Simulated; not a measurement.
Run report: MoTe2, geometry relaxation (part 1 of 2)

MoTe2 (12 atoms in the cell), computed with DFT PBEsol, scalar-relativistic, plane waves, PAW, no spin polarisation.

The structure derives from an entry of the Crystallography Open Database.

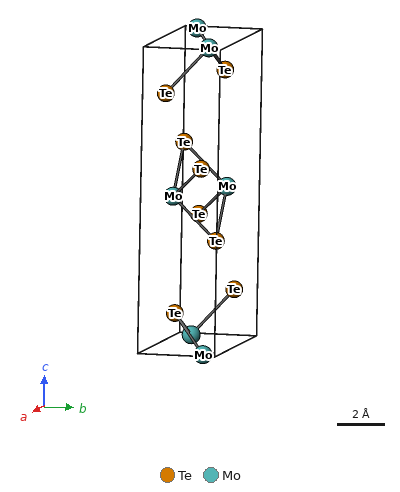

Fig. 1: The starting structure (ball-and-stick view of the cell of the calculation, seen slightly off an axis). An atom can appear more than once, as a periodic image.

### Input
```yaml
crystal:
  lattice:
    - [6.3071625746, 0.0, 0.0129185552]
    - [0.0, 3.4408581079, 0.0]
    - [-0.9151588044, 0.0, 13.1732242641]
  atoms:
    - { symbol: Te, position: [0.5576782264, 0.75, 0.3450967447] }
    - { symbol: Te, position: [0.4423217736, 0.25, 0.6549032553] }
    - { symbol: Te, position: [0.5870388426, 0.25, 0.1064613239] }
    - { symbol: Te, position: [0.4129611574, 0.75, 0.8935386761] }
    - { symbol: Te, position: [0.0951987081, 0.75, 0.1554487981] }
    - { symbol: Te, position: [0.9048012919, 0.25, 0.8445512019] }
    - { symbol: Te, position: [0.0547727565, 0.25, 0.3931918305] }
    - { symbol: Te, position: [0.9452272435, 0.75, 0.6068081695] }
    - { symbol: Mo, position: [0.3189088057, 0.75, 0.5062507233] }
    - { symbol: Mo, position: [0.6810911943, 0.25, 0.4937492767] }
    - { symbol: Mo, position: [0.1828454662, 0.25, 0.0075971221] }
    - { symbol: Mo, position: [0.8171545338, 0.75, 0.9924028779] }
basis:
  ecutwfc: 420
kpoints:
  mp_grid: { grid: [6, 10, 4] }
hamiltonian:
  xc: pbesol
scf:
  occupations: { method: fermi_dirac, width: 0.1 }
output:
  forces: true
  stress: true
  eigenvalues: true
relax:
  adjacent_minimum: "off"
  f_tol: 0.002
  max_steps: 60
  cell: { stress_tol: 0.02, p_target: 1.5 }
```

Run on 8 threads of Intel Xeon @ 2.50GHz (Skylake/Cascade Lake), 189 GiB of memory available, shared host.

Command:
```bash
dft run input.yaml --threads 8 --pin off --max-ram 22528MiB --backend cpu --events-out ev --progress --plain --runs-dir out
```

### What the program printed
```
Engine: dft, x86_64-unknown-linux-gnu
Pseudopotentials: kind: paw
Pseudopotential: Te, paw, valence charge 16, recommended cutoff 420 eV (normal), Te.paw
Pseudopotential: Mo, paw, valence charge 14, recommended cutoff 420 eV (normal), Mo.paw
Functional definition: PBEsol
  exchange = pbesol_x
  correlation = pbesol_c
Crystal: 12 atoms, lattice volume = 285.927 Å³
Basis set: ecut = 420 eV, 5577 PW (Γ), exchange–correlation on 90×48×180 points (8 copies of the dense FFT grid, shifted against one another)
Bands: 111, of which v1, the nominal top of the filled ones, is band 92 counted from 1 (91 counted from 0)
Symmetry: 4 space group operations
Space group: P21/m (ITA 11), of the structure as read, at distance tolerance 6.6e-5 Å
k-points: 84 of 240
Non-local potential: Te, projectors of the file, l = 0: 2, l = 1: 2, l = 2: 2, l = 3: 2
Non-local potential: Mo, projectors of the file, l = 0: 3, l = 1: 2, l = 2: 2, l = 3: 1
PAW form: soft (Blöchl's): semilocal exchange-correlation on the pseudo side does not see the compensation charge
PAW frozen core: Te, regenerated for the run's functional, and the local potential with it (the file was generated under x = pbe(κ = 0.804, μ = 0.2195149727645171), c = pbe(β = 0.06672455060314922))
PAW frozen core: Mo, regenerated for the run's functional, and the local potential with it (the file was generated under x = pbe(κ = 0.804, μ = 0.2195149727645171), c = pbe(β = 0.06672455060314922))
PAW one-centre angular grid: Te, 590 points (default); XC on 64 Gauss nodes
PAW one-centre angular grid: Mo, 590 points (default); XC on 64 Gauss nodes
Initial density: superposition of atomic densities (neutral atoms: chi_scale 0, normalization atom), corrected by the library's trained network
Initial wavefunctions: pseudopotential atomic-orbital guess
Functional: x = pbesol(κ = 0.804, μ = 0.12345679012345678), c = pbesol(β = 0.046)
SCF iter   1: F=—  HF=-74805.226849 eV  |F-HF|=—  |Δ(HF+E_count)|=         —  Δρ=5.29e-3  dr2=7.17e-2  ethr=1.77e-3  ⟨swp⟩=6.7  Hψ=35099  notcnv=0  defer=22
preconditioner: auto → Kerker (q_TF=auto, 2.535 Å⁻¹)  [metal: Δε(μ)=0.011 eV  Ē_g=7.431 eV  σ=0.100 eV  W_gap=0.03  n_scr=82 (ndim 8)  ℏωp=18.6 eV  f_vac=0.009  D(μ)=4.48/eV (n_scr^D=16)]
SCF iter   2: F=—  HF=-74805.223919 eV  |F-HF|=—  |Δ(HF+E_count)|=   2.93e-3  Δρ=2.83e-3  dr2=1.79e-2  ethr=3.90e-5  ⟨swp⟩=2.0  Hψ=13211  notcnv=0  defer=28
SCF iter   3: F=—  HF=-74805.224025 eV  |F-HF|=—  |Δ(HF+E_count)|=   1.05e-4  Δρ=4.25e-4  dr2=6.26e-4  ethr=9.72e-6  ⟨swp⟩=2.6  Hψ=11926  notcnv=0  defer=28
SCF iter   4: F=—  HF=-74805.224045 eV  |F-HF|=—  |Δ(HF+E_count)|=   2.08e-5  Δρ=9.46e-5  dr2=4.10e-5  ethr=3.40e-7  ⟨swp⟩=2.1  Hψ=11156  notcnv=0  defer=28
SCF iter   5: F=—  HF=-74805.224016 eV  |F-HF|=—  |Δ(HF+E_count)|=   2.94e-5  Δρ=3.02e-5  dr2=7.99e-6  ethr=2.23e-8  ⟨swp⟩=2.0  Hψ=11798  notcnv=0  defer=28
SCF iter   6: F=—  HF=-74805.224016 eV  |F-HF|=—  |Δ(HF+E_count)|=   4.58e-7  Δρ=1.17e-5  dr2=1.19e-6  ethr=4.34e-9  ⟨swp⟩=2.6  Hψ=16552  notcnv=0  defer=28
SCF iter   7: F=—  HF=-74805.224016 eV  |F-HF|=—  |Δ(HF+E_count)|=   1.41e-8  Δρ=4.14e-6  dr2=1.78e-7  ethr=6.46e-10  ⟨swp⟩=2.0  Hψ=11462  notcnv=0  defer=28
SCF iter   8: F=-74805.224016 eV  HF=-74805.224016 eV  |F-HF|=7.87e-9  |Δ(HF+E_count)|=   1.40e-8  Δρ=1.26e-6  dr2=1.31e-8  ethr=5.43e-11  ⟨swp⟩=10.0  Hψ=33736  notcnv=0
SCF 1 converged in 8 iterations: F = -74805.224016 eV  dr2 = 1.31e-8
  greatest PAW one-centre occupation: 0.999 electrons in one spin orbital (limit 2), on the Mo atom at site 11 (counted from 0), in its partial waves of l = 0
relax step   1: F+E_penalty+E_count = -74805.22401556 eV  Δ(F+E_penalty+E_count) = +0.000e0 eV  max|allowed force component| = 6.212e-2 eV/Å  Δτ_max = 0.0000 Å  P = +1.564 GPa  Ω = 285.927 Å³  (8 SCF iters, dr2 threshold 1.00e-7 eV, accepted)
Crystal: 12 atoms, lattice volume = 287.830 Å³
Basis set: ecut = 420 eV, 5625 PW (Γ), exchange–correlation on 90×48×180 points (8 copies of the dense FFT grid, shifted against one another)
Initial density: handed on by an earlier stage of this run
Initial wavefunctions: those handed on with the density
iter 1 solved again at ethr=3.48e-6 eV; its pass at ethr=3.10e-3 eV (dr2=6.41e-3 eV) is discarded
SCF iter   1: F=—  HF=-74805.237140 eV  |F-HF|=—  |Δ(HF+E_count)|=         —  Δρ=1.51e-3  dr2=6.58e-3  ethr=3.48e-6  ⟨swp⟩=2.2  Hψ=39542  notcnv=0
preconditioner: auto → LDOS  [metal: Δε(μ)=0.005 eV  Ē_g=7.406 eV  σ=0.100 eV  W_gap=0.01  n_scr=82 (ndim 8)  ℏωp=18.6 eV  f_vac=0.011  D(μ)=4.50/eV (n_scr^D=18)  β→1.0]
SCF iter   2: F=—  HF=-74805.236438 eV  |F-HF|=—  |Δ(HF+E_count)|=   7.03e-4  Δρ=7.54e-4  dr2=2.18e-3  ethr=3.48e-6  ⟨swp⟩=2.0  Hψ=15958  notcnv=0
SCF iter   3: F=—  HF=-74805.235802 eV  |F-HF|=—  |Δ(HF+E_count)|=   6.36e-4  Δρ=2.34e-4  dr2=2.38e-4  ethr=1.18e-6  ⟨swp⟩=2.0  Hψ=15942  notcnv=0
SCF iter   4: F=—  HF=-74805.235706 eV  |F-HF|=—  |Δ(HF+E_count)|=   9.57e-5  Δρ=4.63e-5  dr2=8.15e-6  ethr=1.29e-7  ⟨swp⟩=2.0  Hψ=15881  notcnv=0
SCF iter   5: F=—  HF=-74805.235704 eV  |F-HF|=—  |Δ(HF+E_count)|=   2.09e-6  Δρ=9.77e-6  dr2=3.67e-7  ethr=4.43e-9  ⟨swp⟩=2.0  Hψ=13571  notcnv=0
SCF iter   6: F=-74805.235704 eV  HF=-74805.235704 eV  |F-HF|=1.43e-8  |Δ(HF+E_count)|=   1.33e-8  Δρ=3.14e-6  dr2=3.02e-8  ethr=1.31e-10  ⟨swp⟩=7.3  Hψ=36640  notcnv=0
SCF 2 converged in 6 iterations: F = -74805.235704 eV  dr2 = 3.02e-8
relax step   2: F+E_penalty+E_count = -74805.23570403 eV  Δ(F+E_penalty+E_count) = -1.169e-2 eV  max|allowed force component| = 1.185e-1 eV/Å  Δτ_max = 0.0249 Å  P = +1.407 GPa  Ω = 287.830 Å³  energy of the carried Pulay correction = -3.845e-4 eV  (6 SCF iters, dr2 threshold 2.41e-7 eV, rejected (line search))
Crystal: 12 atoms, lattice volume = 286.220 Å³
Basis set: ecut = 420 eV, 5585 PW (Γ), exchange–correlation on 90×48×180 points (8 copies of the dense FFT grid, shifted against one another)
iter 1 solved again at ethr=1.90e-6 eV; its pass at ethr=3.10e-3 eV (dr2=3.50e-3 eV) is discarded
SCF iter   1: F=—  HF=-74805.228497 eV  |F-HF|=—  |Δ(HF+E_count)|=         —  Δρ=1.11e-3  dr2=3.50e-3  ethr=1.90e-6  ⟨swp⟩=2.3  Hψ=39588  notcnv=0
preconditioner: auto → Kerker (q_TF=auto, 2.535 Å⁻¹)  [metal: Δε(μ)=0.010 eV  Ē_g=7.419 eV  σ=0.100 eV  W_gap=0.02  n_scr=82 (ndim 8)  ℏωp=18.6 eV  f_vac=0.008  D(μ)=4.49/eV (n_scr^D=16)]
SCF iter   2: F=—  HF=-74805.228031 eV  |F-HF|=—  |Δ(HF+E_count)|=   4.66e-4  Δρ=6.56e-4  dr2=1.44e-3  ethr=1.90e-6  ⟨swp⟩=1.0  Hψ=9324  notcnv=0
SCF iter   3: F=—  HF=-74805.227746 eV  |F-HF|=—  |Δ(HF+E_count)|=   2.85e-4  Δρ=8.18e-5  dr2=8.62e-5  ethr=7.81e-7  ⟨swp⟩=2.0  Hψ=10927  notcnv=0
SCF iter   4: F=—  HF=-74805.227700 eV  |F-HF|=—  |Δ(HF+E_count)|=   4.62e-5  Δρ=3.59e-5  dr2=1.61e-5  ethr=4.69e-8  ⟨swp⟩=2.0  Hψ=11136  notcnv=0
SCF iter   5: F=—  HF=-74805.227699 eV  |F-HF|=—  |Δ(HF+E_count)|=   1.12e-6  Δρ=1.18e-5  dr2=1.94e-6  ethr=8.78e-9  ⟨swp⟩=2.0  Hψ=11625  notcnv=0
SCF iter   6: F=—  HF=-74805.227698 eV  |F-HF|=—  |Δ(HF+E_count)|=   1.11e-6  Δρ=4.25e-6  dr2=2.53e-7  ethr=1.05e-9  ⟨swp⟩=2.4  Hψ=13018  notcnv=0
SCF iter   7: F=—  HF=-74805.227698 eV  |F-HF|=—  |Δ(HF+E_count)|=   2.43e-8  Δρ=1.29e-6  dr2=2.36e-8  ethr=1.38e-10  ⟨swp⟩=2.0  Hψ=11778  notcnv=0
SCF iter   8: F=—  HF=-74805.227698 eV  |F-HF|=—  |Δ(HF+E_count)|=   2.07e-9  Δρ=4.93e-7  dr2=2.65e-9  ethr=1.28e-11  ⟨swp⟩=2.4  Hψ=13550  notcnv=0
SCF iter   9: F=—  HF=-74805.227698 eV  |F-HF|=—  |Δ(HF+E_count)|=  2.91e-10  Δρ=1.61e-7  dr2=4.01e-10  ethr=1.44e-12  ⟨swp⟩=2.2  Hψ=15627  notcnv=0
SCF iter  10: F=—  HF=-74805.227698 eV  |F-HF|=—  |Δ(HF+E_count)|=  5.82e-11  Δρ=5.71e-8  dr2=5.74e-11  ethr=1.00e-12  ⟨swp⟩=1.0  Hψ=9324  notcnv=0
SCF iter  11: F=-74805.227698 eV  HF=-74805.227698 eV  |F-HF|=2.91e-11  |Δ(HF+E_count)|=    0.00e0  Δρ=2.15e-8  dr2=4.79e-12  ethr=1.00e-12  ⟨swp⟩=6.8  Hψ=39036  notcnv=0
SCF 3 converged in 11 iterations: F = -74805.227698 eV  dr2 = 4.79e-12
relax step   3: F+E_penalty+E_count = -74805.22769797 eV  Δ(F+E_penalty+E_count) = -3.682e-3 eV  max|allowed force component| = 7.482e-3 eV/Å  Δτ_max = 0.0066 Å  P = +1.528 GPa  Ω = 286.220 Å³  energy of the carried Pulay correction = -5.941e-5 eV  (11 SCF iters, accepted)
Crystal: 12 atoms, lattice volume = 286.287 Å³
Basis set: ecut = 420 eV, 5595 PW (Γ), exchange–correlation on 90×48×180 points (8 copies of the dense FFT grid, shifted against one another)
iter 1 solved again at ethr=5.71e-8 eV; its pass at ethr=3.10e-3 eV (dr2=1.05e-4 eV) is discarded
SCF iter   1: F=—  HF=-74805.228460 eV  |F-HF|=—  |Δ(HF+E_count)|=         —  Δρ=1.86e-4  dr2=7.41e-5  ethr=5.71e-8  ⟨swp⟩=3.0  Hψ=41605  notcnv=0
preconditioner: auto → Kerker (q_TF=auto, 2.535 Å⁻¹)  [metal: Δε(μ)=0.006 eV  Ē_g=7.414 eV  σ=0.100 eV  W_gap=0.02  n_scr=80 (ndim 8)  ℏωp=18.6 eV  f_vac=0.009  D(μ)=4.51/eV (n_scr^D=18)]
SCF iter   2: F=—  HF=-74805.228430 eV  |F-HF|=—  |Δ(HF+E_count)|=   2.98e-5  Δρ=1.11e-4  dr2=2.94e-5  ethr=4.03e-8  ⟨swp⟩=1.0  Hψ=9324  notcnv=0
SCF iter   3: F=—  HF=-74805.228419 eV  |F-HF|=—  |Δ(HF+E_count)|=   1.11e-5  Δρ=1.42e-5  dr2=1.65e-6  ethr=1.60e-8  ⟨swp⟩=2.6  Hψ=11845  notcnv=0
SCF iter   4: F=—  HF=-74805.228420 eV  |F-HF|=—  |Δ(HF+E_count)|=   4.20e-7  Δρ=6.16e-6  dr2=3.83e-7  ethr=8.95e-10  ⟨swp⟩=2.2  Hψ=12131  notcnv=0
SCF iter   5: F=—  HF=-74805.228420 eV  |F-HF|=—  |Δ(HF+E_count)|=   9.79e-9  Δρ=2.03e-6  dr2=5.51e-8  ethr=2.08e-10  ⟨swp⟩=2.6  Hψ=15313  notcnv=0
SCF iter   6: F=—  HF=-74805.228420 eV  |F-HF|=—  |Δ(HF+E_count)|=   2.30e-9  Δρ=8.30e-7  dr2=7.85e-9  ethr=2.99e-11  ⟨swp⟩=1.9  Hψ=10844  notcnv=0
SCF iter   7: F=-74805.228420 eV  HF=-74805.228420 eV  |F-HF|=2.33e-10  |Δ(HF+E_count)|=  9.17e-10  Δρ=2.36e-7  dr2=4.53e-10  ethr=4.07e-12  ⟨swp⟩=5.0  Hψ=30498  notcnv=0
SCF 4 converged in 7 iterations: F = -74805.228420 eV  dr2 = 4.53e-10
relax step   4: F+E_penalty+E_count = -74805.22841955 eV  Δ(F+E_penalty+E_count) = -7.216e-4 eV  max|allowed force component| = 7.251e-3 eV/Å  Δτ_max = 0.0048 Å  P = +1.497 GPa  Ω = 286.287 Å³  energy of the carried Pulay correction = -7.300e-5 eV  (7 SCF iters, dr2 threshold 7.49e-9 eV, accepted)
Crystal: 12 atoms, lattice volume = 286.485 Å³
Basis set: ecut = 420 eV, 5589 PW (Γ), exchange–correlation on 90×48×180 points (8 copies of the dense FFT grid, shifted against one another)
iter 1 solved again at ethr=2.48e-8 eV; its pass at ethr=3.10e-3 eV (dr2=4.56e-5 eV) is discarded
SCF iter   1: F=—  HF=-74805.230296 eV  |F-HF|=—  |Δ(HF+E_count)|=         —  Δρ=1.21e-4  dr2=3.26e-5  ethr=2.48e-8  ⟨swp⟩=3.0  Hψ=41358  notcnv=0
preconditioner: auto → Kerker (q_TF=auto, 2.534 Å⁻¹)  [metal: Δε(μ)=0.007 eV  Ē_g=7.413 eV  σ=0.100 eV  W_gap=0.02  n_scr=80 (ndim 8)  ℏωp=18.6 eV  f_vac=0.009  D(μ)=4.50/eV (n_scr^D=18)]
SCF iter   2: F=—  HF=-74805.230264 eV  |F-HF|=—  |Δ(HF+E_count)|=   3.16e-5  Δρ=7.10e-5  dr2=1.22e-5  ethr=1.77e-8  ⟨swp⟩=1.0  Hψ=9324  notcnv=0
SCF iter   3: F=—  HF=-74805.230254 eV  |F-HF|=—  |Δ(HF+E_count)|=   1.01e-5  Δρ=1.06e-5  dr2=7.72e-7  ethr=6.65e-9  ⟨swp⟩=2.1  Hψ=12032  notcnv=0
SCF iter   4: F=—  HF=-74805.230254 eV  |F-HF|=—  |Δ(HF+E_count)|=   9.17e-8  Δρ=4.63e-6  dr2=1.83e-7  ethr=4.20e-10  ⟨swp⟩=2.2  Hψ=12467  notcnv=0
SCF iter   5: F=—  HF=-74805.230254 eV  |F-HF|=—  |Δ(HF+E_count)|=   4.93e-9  Δρ=1.50e-6  dr2=2.89e-8  ethr=9.94e-11  ⟨swp⟩=2.0  Hψ=11758  notcnv=0
SCF iter   6: F=-74805.230254 eV  HF=-74805.230254 eV  |F-HF|=1.96e-9  |Δ(HF+E_count)|=   1.25e-9  Δρ=5.51e-7  dr2=3.01e-9  ethr=1.79e-12  ⟨swp⟩=4.1  Hψ=38582  notcnv=0
SCF 5 converged in 6 iterations: F = -74805.230254 eV  dr2 = 3.01e-9
relax step   5: F+E_penalty+E_count = -74805.23025422 eV  Δ(F+E_penalty+E_count) = -1.835e-3 eV  max|allowed force component| = 3.842e-3 eV/Å  Δτ_max = 0.0032 Å  P = +1.492 GPa  Ω = 286.485 Å³  energy of the carried Pulay correction = -1.130e-4 eV  (6 SCF iters, dr2 threshold 3.29e-9 eV, accepted)
Crystal: 12 atoms, lattice volume = 286.362 Å³
iter 1 solved again at ethr=8.47e-9 eV; its pass at ethr=3.10e-3 eV (dr2=1.56e-5 eV) is discarded
SCF iter   1: F=—  HF=-74805.229182 eV  |F-HF|=—  |Δ(HF+E_count)|=         —  Δρ=7.27e-5  dr2=1.19e-5  ethr=8.47e-9  ⟨swp⟩=3.0  Hψ=42632  notcnv=0
preconditioner: auto → Kerker (q_TF=auto, 2.534 Å⁻¹)  [metal: Δε(μ)=0.006 eV  Ē_g=7.414 eV  σ=0.100 eV  W_gap=0.02  n_scr=80 (ndim 8)  ℏωp=18.6 eV  f_vac=0.009  D(μ)=4.50/eV (n_scr^D=18)]
SCF iter   2: F=—  HF=-74805.229148 eV  |F-HF|=—  |Δ(HF+E_count)|=   3.43e-5  Δρ=4.30e-5  dr2=4.41e-6  ethr=6.47e-9  ⟨swp⟩=1.0  Hψ=9324  notcnv=0
SCF iter   3: F=—  HF=-74805.229147 eV  |F-HF|=—  |Δ(HF+E_count)|=   8.37e-7  Δρ=5.59e-6  dr2=1.45e-7  ethr=2.40e-9  ⟨swp⟩=2.2  Hψ=12683  notcnv=0
SCF iter   4: F=—  HF=-74805.229147 eV  |F-HF|=—  |Δ(HF+E_count)|=  1.89e-10  Δρ=2.23e-6  dr2=2.86e-8  ethr=7.89e-11  ⟨swp⟩=2.1  Hψ=13323  notcnv=0
SCF iter   5: F=—  HF=-74805.229147 eV  |F-HF|=—  |Δ(HF+E_count)|=   2.11e-9  Δρ=6.93e-7  dr2=4.99e-9  ethr=1.56e-11  ⟨swp⟩=2.0  Hψ=12049  notcnv=0
SCF iter   6: F=-74805.229147 eV  HF=-74805.229147 eV  |F-HF|=4.66e-10  |Δ(HF+E_count)|=  7.28e-11  Δρ=2.40e-7  dr2=7.27e-10  ethr=1.00e-12  ⟨swp⟩=5.1  Hψ=31943  notcnv=0
SCF 6 converged in 6 iterations: F = -74805.229147 eV  dr2 = 7.27e-10
relax step   6: F+E_penalty+E_count = -74805.22914670 eV  Δ(F+E_penalty+E_count) = +1.108e-3 eV  max|allowed force component| = 9.203e-4 eV/Å  Δτ_max = 0.0019 Å  P = +1.498 GPa  Ω = 286.362 Å³  energy of the carried Pulay correction = -8.816e-5 eV  (6 SCF iters, dr2 threshold 9.23e-10 eV, accepted)
Initial wavefunctions: pseudopotential atomic-orbital guess (no wavefunctions were taken with the density)
iter 1 solved again at ethr=2.55e-7 eV; its pass at ethr=3.10e-3 eV (dr2=4.69e-4 eV) is discarded
SCF iter   1: F=—  HF=-74805.229171 eV  |F-HF|=—  |Δ(HF+E_count)|=         —  Δρ=1.07e-4  dr2=6.84e-7  ethr=2.55e-7  ⟨swp⟩=4.0  Hψ=58218  notcnv=0
SCF iter   2: F=—  HF=-74805.229215 eV  |F-HF|=—  |Δ(HF+E_count)|=   4.39e-5  Δρ=5.43e-5  dr2=1.76e-7  ethr=3.72e-10  ⟨swp⟩=2.6  Hψ=17183  notcnv=0
SCF iter   3: F=—  HF=-74805.229240 eV  |F-HF|=—  |Δ(HF+E_count)|=   2.43e-5  Δρ=5.64e-7  dr2=3.12e-10  ethr=9.56e-11  ⟨swp⟩=1.7  Hψ=9563  notcnv=0
SCF iter   4: F=—  HF=-74805.229240 eV  |F-HF|=—  |Δ(HF+E_count)|=   1.64e-9  Δρ=1.40e-7  dr2=8.95e-11  ethr=1.00e-12  ⟨swp⟩=2.3  Hψ=14106  notcnv=0
SCF iter   5: F=—  HF=-74805.229240 eV  |F-HF|=—  |Δ(HF+E_count)|=  1.46e-11  Δρ=4.95e-8  dr2=2.87e-11  ethr=1.00e-12  ⟨swp⟩=1.0  Hψ=9324  notcnv=0
iter 6 did not close the SCF: its close was put off for the readings that it lacked (scf_convergence_deferred on its scf_iter line)
SCF iter   6: F=-74805.229240 eV  HF=-74805.229240 eV  |F-HF|=0.00e0  |Δ(HF+E_count)|=    0.00e0  Δρ=2.20e-8  dr2=2.84e-12  ethr=1.00e-12  ⟨swp⟩=1.0  Hψ=9324  notcnv=0
iter 7 did not close the SCF: its close was put off for the readings that it lacked (scf_convergence_deferred on its scf_iter line)
SCF iter   7: F=-74805.229240 eV  HF=-74805.229240 eV  |F-HF|=1.46e-11  |Δ(HF+E_count)|=    0.00e0  Δρ=8.28e-9  dr2=2.09e-13  ethr=1.00e-12  ⟨swp⟩=1.0  Hψ=9324  notcnv=0
iter 8 did not close the SCF: its close was put off for the readings that it lacked (scf_convergence_deferred on its scf_iter line)
SCF iter   8: F=-74805.229240 eV  HF=-74805.229240 eV  |F-HF|=0.00e0  |Δ(HF+E_count)|=  1.46e-11  Δρ=2.23e-9  dr2=2.73e-14  ethr=1.00e-12  ⟨swp⟩=1.0  Hψ=9324  notcnv=0
iter 9 did not close the SCF: its close was put off for the readings that it lacked (scf_convergence_deferred on its scf_iter line)
SCF iter   9: F=-74805.229240 eV  HF=-74805.229240 eV  |F-HF|=1.46e-11  |Δ(HF+E_count)|=  1.46e-11  Δρ=6.65e-10  dr2=2.94e-15  ethr=1.00e-12  ⟨swp⟩=1.0  Hψ=9324  notcnv=0
SCF iter  10: F=-74805.229240 eV  HF=-74805.229240 eV  |F-HF|=2.91e-11  |Δ(HF+E_count)|=  1.46e-11  Δρ=3.00e-10  dr2=4.98e-16  ethr=1.00e-12  ⟨swp⟩=2.7  Hψ=24636  notcnv=0
SCF 7 converged in 10 iterations: F = -74805.229240 eV  dr2 = 4.98e-16
relax step   7: F+E_penalty+E_count = -74805.22923955 eV  Δ(F+E_penalty+E_count) = -9.286e-5 eV  max|allowed force component| = 9.200e-4 eV/Å  Δτ_max = 0.0000 Å  P = +1.498 GPa  Ω = 286.362 Å³  stress off target by 4.79e-3 GPa  SCF on the basis re-selected at this cell (its energy is not comparable with the rows above)  (10 SCF iters)
```

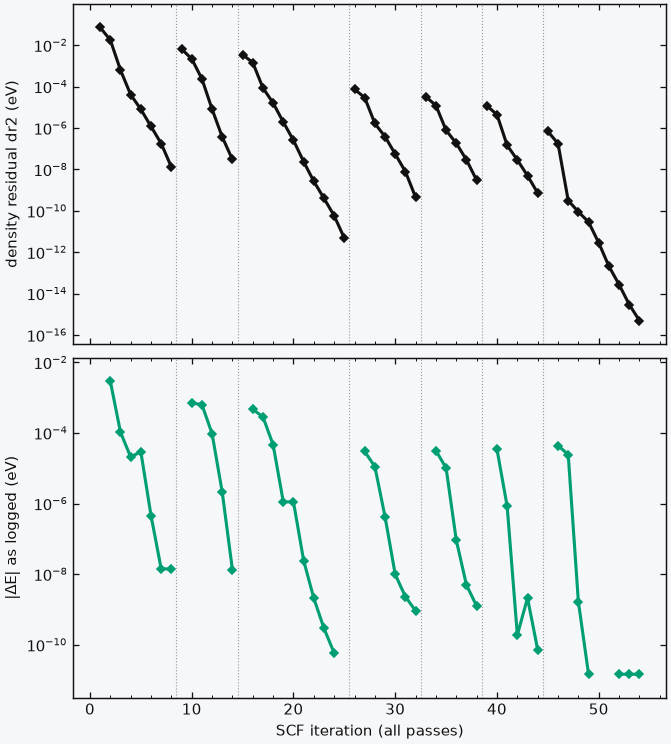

Fig. 2: Convergence of the self-consistent field: density residual dr2 and size of the energy change against the SCF iteration. The dotted lines part the SCF passes of the relaxation: geometry steps, rejected trials and re-solves on a re-selected basis. The 7 passes take 6 to 11 iterations each, 54 in all.

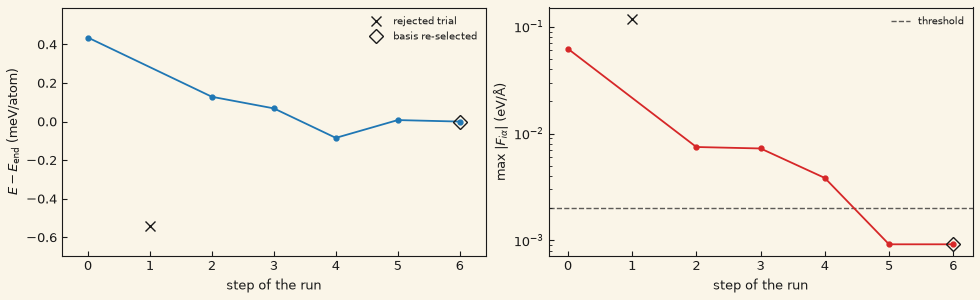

Fig. 3: Progress of the relaxation, step by step (the first geometry is step 0 here and step 1 in the log). The energy falls by 0.4 meV per atom in 5 geometry steps. With the target pressure of 1.5 GPa, the enthalpy E + pV changes by −0.1 meV per atom. Largest force component: 0.062 eV/Å at the start, 0.00092 eV/Å at the end. Pressure: 1.56 GPa at the start and 1.50 GPa at the end. The line search rejected the trial step at point 1 (counted from 0) and went back. The largest moves relative to the cell, 0.014 Å, are those of Te1 and Te2. By element the largest moves are Te 0.014 Å, Mo 0.005 Å. A last SCF at the same geometry on a re-selected plane-wave basis shifts the energy by next to nothing (0.0 meV per atom). (Atoms are counted from 1 in the order of the input.)

Cost: the PBEsol cell relaxation behind this (12 atoms in its input) took 4.6 min of wall time on 8 threads of Intel Xeon at 2.5 GHz (Skylake/Cascade Lake). The machine was shared, so the time is rough. The program was a development build.
